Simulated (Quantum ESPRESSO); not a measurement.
# Surface bands of AlN(100)

A film of AlN (space group P6₃mc) with (100) faces, 10 atomic planes thick (a = 3.113 Å and b = 4.981 Å in the plane). Dots are coloured by the share of each state in the outer layers of the two faces and the vacuum beyond; lines join the levels by number. Taken from a PBEsol calculation by Quantum ESPRESSO (a plane-wave cutoff of 544 eV and 8 × 6 × 1 k-points). Zero is the highest filled state on the path.

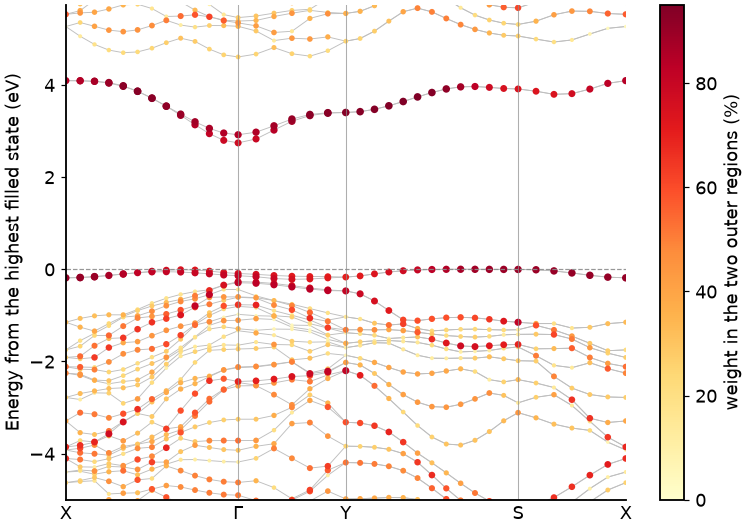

The most surface-bound level at the labelled points is the one at 3.40 eV at Y, with 94 % of its weight in the two outer regions.

| point | energy (eV) | weight in the two outer regions (%) | weight in the middle region (%) |
| --- | --- | --- | --- |
| Y | 3.40 | 94 | 1 |
| X | −0.19 | 91 | 2 |
| S | 0.00 | 90 | 1 |
| Γ | −0.29 | 83 | 1 |

That is how surface states and resonances show up in a slab. For comparison, half of all levels shown have more than 39 % of their weight in the outer regions and more than 22 % in the middle one. In a film of 10 planes other surface states can reach the middle too and so miss this list.

Bulk bands come out as bundles of lines, one for each standing wave across the film, where a thick crystal would show a filled area. Spin–orbit coupling is left out.

Wall times in the study that this comes from, which may hold more runs than are used here (Quantum ESPRESSO's pw.x, PBEsol, AlN, 20 atoms, cutoff 544.2 eV), all on 8 MPI ranks of Intel Xeon at 2.60GHz (Ice Lake), shared host:

| run | k-mesh | wall time |
| --- | --- | --- |
| SCF | 8×6×1 | 71 s |
| bands at fixed density | – | 45 s |

Each time is that of one step. Some steps read the files of earlier runs, which need not all be listed here.

[This study's Quantum ESPRESSO runs used version 7.5.]
